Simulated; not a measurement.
## SnO: single-point calculation

System: SnO (8 atoms in the cell).
Method: DFT LDA, scalar-relativistic, plane waves, PAW, no spin polarisation.

The structure derives from a Materials Project entry. Figures and captions count atoms from 1; the log counts them from 0 in places.

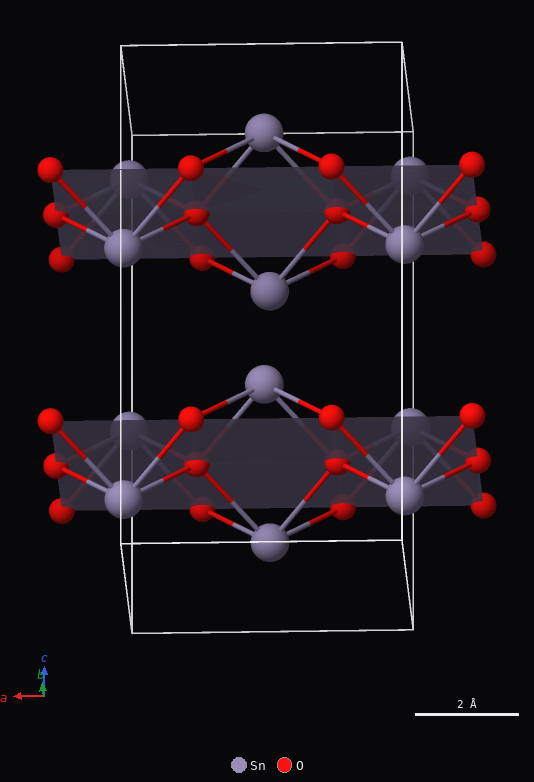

Fig. 1: The structure as given in the input (polyhedral view of the cell 2 times as large as that of the calculation, set on its symmetry axes, seen at an oblique angle; polyhedra are completed across the faces of the cell).

Input
```yaml
crystal:
  lattice:
    - [2.736912, -2.737796, 0.0]
    - [2.736912, 2.737796, 0.0]
    - [0.0, 0.0, 10.22196]
  atoms:
    - { symbol: Sn, position: [0.736547, 0.263453, 0.863858] }
    - { symbol: Sn, position: [0.263453, 0.736547, 0.136142] }
    - { symbol: Sn, position: [0.763453, 0.236547, 0.363858] }
    - { symbol: Sn, position: [0.236547, 0.763453, 0.636142] }
    - { symbol: O, position: [0.261944, 0.238056, 0.25] }
    - { symbol: O, position: [0.738056, 0.761944, 0.75] }
    - { symbol: O, position: [0.238056, 0.261944, 0.75] }
    - { symbol: O, position: [0.761944, 0.738056, 0.25] }
basis:
  ecutwfc: 420
kpoints:
  mp_grid: { grid: [6, 6, 2] }
hamiltonian:
  xc: lda
scf:
  occupations: { method: gaussian, width: 0.1 }
output:
  forces: true
  stress: true
  eigenvalues: true
```

Run on 4 threads of Intel Xeon @ 2.50GHz (Skylake/Cascade Lake), 189 GiB of memory available, shared host.

Command:
```bash
dft run input.yaml --threads 4 --pin off --max-ram 12288MiB --backend cpu --events-out ev --progress --plain --runs-dir out
```

Log
```
Engine: dft, x86_64-unknown-linux-gnu
Pseudopotentials: kind: paw
Pseudopotential: Sn, paw, valence charge 14, recommended cutoff 420 eV (normal), Sn.paw
Pseudopotential: O, paw, valence charge 6, recommended cutoff 420 eV (normal), O.paw
Functional definition: SPW92
  exchange = slater_x
  correlation = pw_c
Crystal: 8 atoms, lattice volume = 153.188 Å³
Basis set: ecut = 420 eV, 3027 PW (Γ)
Bands: 48, of which v1, the nominal top of the filled ones, is band 40 counted from 1 (39 counted from 0)
Symmetry: 8 space group operations
Space group: Cmce (ITA 64), of the structure as read, at distance tolerance 5.4e-5 Å
k-points: 26 of 72
Non-local potential: Sn, projectors of the file, l = 0: 2, l = 1: 2, l = 2: 2, l = 3: 2
Non-local potential: O, projectors of the file, l = 0: 2, l = 1: 2, l = 2: 1
PAW form: soft (Blöchl's): semilocal exchange-correlation on the pseudo side does not see the compensation charge
PAW frozen core: Sn, regenerated for the run's functional, and the local potential with it (the file was generated under x = pbe(κ = 0.804, μ = 0.2195149727645171), c = pbe(β = 0.06672455060314922))
PAW frozen core: O, regenerated for the run's functional, and the local potential with it (the file was generated under x = pbe(κ = 0.804, μ = 0.2195149727645171), c = pbe(β = 0.06672455060314922))
PAW one-centre angular grid: Sn, 590 points (default); XC on 64 Gauss nodes
PAW one-centre angular grid: O, 110 points (default); XC on 64 Gauss nodes
Initial density: superposition of atomic densities (neutral atoms: chi_scale 0, normalization atom), corrected by the library's trained network
Initial wavefunctions: pseudopotential atomic-orbital guess
Functional: x = slater, c = lda
SCF iter   1: F=—  HF=-25739.363795 eV  |F-HF|=—  |Δ(HF+E_count)|=         —  Δρ=1.40e-2  dr2=2.58e-1  ethr=1.77e-3  ⟨swp⟩=6.0  Hψ=4754  notcnv=0
preconditioner: auto → Resta (q_TF=auto, 2.448 Å⁻¹)  ε∞=3.3  [insulator: Δε(μ)=0.488 eV  Ē_g=17.578 eV  σ=0.100 eV  W_gap=1.00  n_scr=38 (ndim 8)  ℏωp=26.8 eV  f_vac=0.036  D(μ)=0.00/eV (n_scr^D=0)  ε∞_Penn≈3.3]
SCF iter   2: F=—  HF=-25739.310211 eV  |F-HF|=—  |Δ(HF+E_count)|=   5.36e-2  Δρ=5.95e-3  dr2=4.41e-2  ethr=3.22e-4  ⟨swp⟩=2.0  Hψ=2061  notcnv=0  defer=69
SCF iter   3: F=—  HF=-25739.300267 eV  |F-HF|=—  |Δ(HF+E_count)|=   9.94e-3  Δρ=1.81e-3  dr2=3.56e-3  ethr=5.52e-5  ⟨swp⟩=2.0  Hψ=1632  notcnv=0  defer=45
automatic band count: iteration 3 solves 47 bands in place of 48: the levels show a gap, and the empty bands left out lie too high to hold charge; the band table lists the bands solved (type scf.n_extra_bands for more)
SCF iter   4: F=—  HF=-25739.299105 eV  |F-HF|=—  |Δ(HF+E_count)|=   1.16e-3  Δρ=3.69e-4  dr2=1.88e-4  ethr=4.45e-6  ⟨swp⟩=2.0  Hψ=2144  notcnv=0  defer=45
SCF iter   5: F=—  HF=-25739.299069 eV  |F-HF|=—  |Δ(HF+E_count)|=   3.56e-5  Δρ=6.28e-5  dr2=7.41e-6  ethr=2.35e-7  ⟨swp⟩=2.0  Hψ=1589  notcnv=0  defer=45
SCF iter   6: F=—  HF=-25739.299071 eV  |F-HF|=—  |Δ(HF+E_count)|=   1.80e-6  Δρ=1.97e-5  dr2=7.20e-7  ethr=9.27e-9  ⟨swp⟩=2.0  Hψ=2142  notcnv=0  defer=45
SCF iter   7: F=-25739.299071 eV  HF=-25739.299071 eV  |F-HF|=6.08e-9  |Δ(HF+E_count)|=   6.89e-9  Δρ=4.66e-6  dr2=4.49e-8  ethr=1.25e-10  ⟨swp⟩=10.1  Hψ=5943  notcnv=0
SCF 1 converged in 7 iterations: F = -25739.299071 eV  dr2 = 4.49e-8
  greatest PAW one-centre occupation: 0.994 electrons in one spin orbital (limit 2), on the Sn atom at site 3 (counted from 0), in its partial waves of l = 2
SCF converged after 7 iterations
Free energy (F): -25739.299071 eV
Harris-Foulkes:  -25739.299071 eV  (|F-HF|=6.08e-9)
Internal energy: -25739.299071 eV  (E = F + TS)
E sigma→0 (E₀):  -25739.299071 eV
Entropy (-TS):   -0.000000 eV (-0.000 meV/atom)
Fermi energy:    8.424748 eV
--- Per-component energies (eV) ---
  E_band       = -478.635412
  E_kinetic    = 1440.573326
  E_local      = -5878.595639  (includes V_loc(G=0)·N_el)
  E_nonlocal   = 88.295364
  E_hartree    = 3099.260977
  E_xc         = -1803.817872
  E_vxc        = -764.294892  (∫ρ·V_xc dr)
  E_paw        = -16565.257557  (= ΣΔE_a)
  E_vpaw       = -1563.150175  (= ΣTr[D̂ρ^β])
  E_aug_tail   = 0.009701  (compensation charges beyond the density's cutoff)
  E_ewald      = -6121.854649
  E_core_change = 2.087279  (= ΣΔE_core)
  E_smearing   = -0.000000  (= −TS)
  E_closure    = 0.000000  (closes the sum)
  Σ components = -25739.299071   (vs F -25739.299071, Δ=0.00e0)
--- Forces (eV/Å), atoms counted from 1 ---
  atom   1  Sn    -0.00000000    -0.03695847    -0.68397264
  atom   2  Sn     0.00000000     0.03695847     0.68397264
  atom   3  Sn     0.00000000     0.03695847    -0.68397264
  atom   4  Sn    -0.00000000    -0.03695847     0.68397264
  atom   5  O      0.00000000     0.00270283     0.00000000
  atom   6  O      0.00000000    -0.00270283     0.00000000
  atom   7  O      0.00000000    -0.00270283    -0.00000000
  atom   8  O      0.00000000     0.00270283    -0.00000000
  max |Σ_I F_I| component: 1.11e-16 eV/Å
--- Stress (GPa, compression-positive) ---
       -6.972695       0.000000       0.000000
        0.000000      -6.972288       0.000000
        0.000000       0.000000      -5.667064
  P = ⅓ Tr σ = -6.5373 GPa (-65.373 kbar)
--- Band table (eV; the first three rows and the last of 26) ---
  k-point 0: bands = ["-13.3537", "-13.3452", "-13.0209", "-13.0123", "-13.0040", "-13.0032", "-12.9848", "-12.9838", "-12.9709", "-12.9627", "-12.9550", "-12.9432", "-12.9354", "-12.9276", "-12.9256", "-12.9251", "-12.9233", "-12.9134", "-12.9034", "-12.9027", "-11.1599", "-11.1376", "-8.7057", "-8.7054", "-0.3843", "0.7593", "2.0230", "2.4266", "2.4272", "2.5004", "2.5007", "4.6776", "5.0601", "5.1062", "5.3696", "5.3748", "5.3843", "5.3890", "6.2936", "8.1341", "9.7772", "10.0346", "11.4789", "11.4800", "11.9009", "12.0611", "13.1094"]
  k-point 1: bands = ["-13.3495", "-13.3495", "-13.0166", "-13.0166", "-12.9953", "-12.9953", "-12.9950", "-12.9950", "-12.9670", "-12.9670", "-12.9502", "-12.9502", "-12.9312", "-12.9312", "-12.9198", "-12.9198", "-12.9122", "-12.9122", "-12.9111", "-12.9111", "-11.1488", "-11.1488", "-8.7056", "-8.7056", "0.0211", "0.0211", "2.4631", "2.4631", "2.4636", "2.4636", "3.2872", "3.2872", "5.0834", "5.0834", "5.3775", "5.3775", "5.3825", "5.3825", "7.4826", "7.4826", "9.7664", "9.7664", "11.9752", "11.9752", "11.9775", "11.9775", "12.1887"]
  k-point 2: bands = ["-13.3397", "-13.3336", "-13.0289", "-13.0170", "-13.0007", "-12.9993", "-12.9901", "-12.9828", "-12.9814", "-12.9750", "-12.9729", "-12.9686", "-12.9470", "-12.9353", "-12.9302", "-12.9292", "-12.9171", "-12.9110", "-12.9061", "-12.8988", "-10.9615", "-10.9390", "-8.8379", "-8.8361", "-0.2426", "0.6947", "2.0002", "2.4387", "2.5375", "2.5994", "2.6658", "3.5072", "4.7385", "4.8375", "5.1413", "5.1535", "5.1934", "6.2480", "6.3594", "8.0856", "10.1789", "10.3754", "10.7789", "11.5726", "11.7507", "12.6905", "12.8937"]
  k-point 25: bands = ["-13.2814", "-13.2814", "-13.2814", "-13.2814", "-12.9848", "-12.9848", "-12.9846", "-12.9846", "-12.9565", "-12.9565", "-12.9563", "-12.9563", "-12.9048", "-12.9048", "-12.9046", "-12.9046", "-12.8926", "-12.8926", "-12.8922", "-12.8922", "-9.5746", "-9.5746", "-9.5734", "-9.5734", "-0.4180", "-0.4180", "-0.4149", "-0.4149", "3.3034", "3.3034", "3.3055", "3.3055", "6.0348", "6.0348", "6.0376", "6.0376", "6.0881", "6.0881", "6.1165", "6.1165", "9.4508", "9.4508", "9.4690", "9.4690", "13.0886", "13.0886", "13.1809"]
```

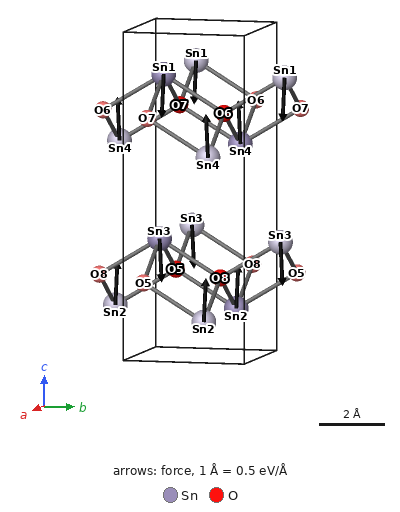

Fig. 2: Forces on the atoms as black arrows (ball-and-stick view of the cell of the calculation, seen slightly off an axis; neighbours outside the cell are drawn fainter; atoms are numbered from 1 in the order of the input); the smallest are left out. The largest act on all 4 Sn atoms (0.68 eV/Å). The geometry is not a stationary point of this energy.

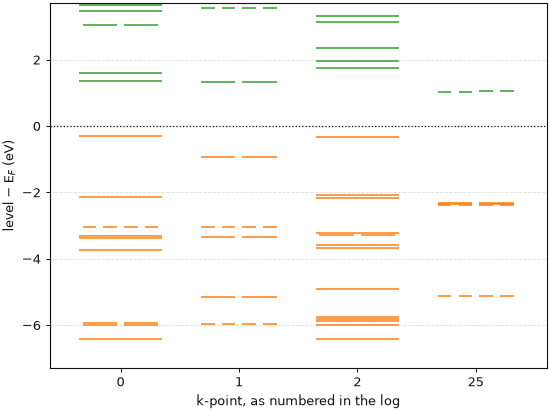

Fig. 3: Kohn–Sham levels near the Fermi level (dotted) at the few k-points that the log prints; levels within 0.02 eV of each other stand side by side. Among these points the highest filled and lowest empty levels are 1.32 eV apart; the gap on the full mesh, 0.58 eV, has an edge at a point that isn't printed.

Key numbers

```tsv
quantity	value
outcome	converged
space group (tolerance 0.01 Å)	Cmce (64)
electrons treated	80
free energy	−25739.2991 eV
Fermi energy	8.425 eV
gap on the k-point mesh	0.58 eV
pressure	−6.54 GPa
largest force (length of the vector)	0.685 eV/Å
wall time	6.2 s (CPU time 22 s)
peak memory	0.57 GiB
```

The cell is under a tension of 6.5 GPa at this level, so it is not at its equilibrium volume.
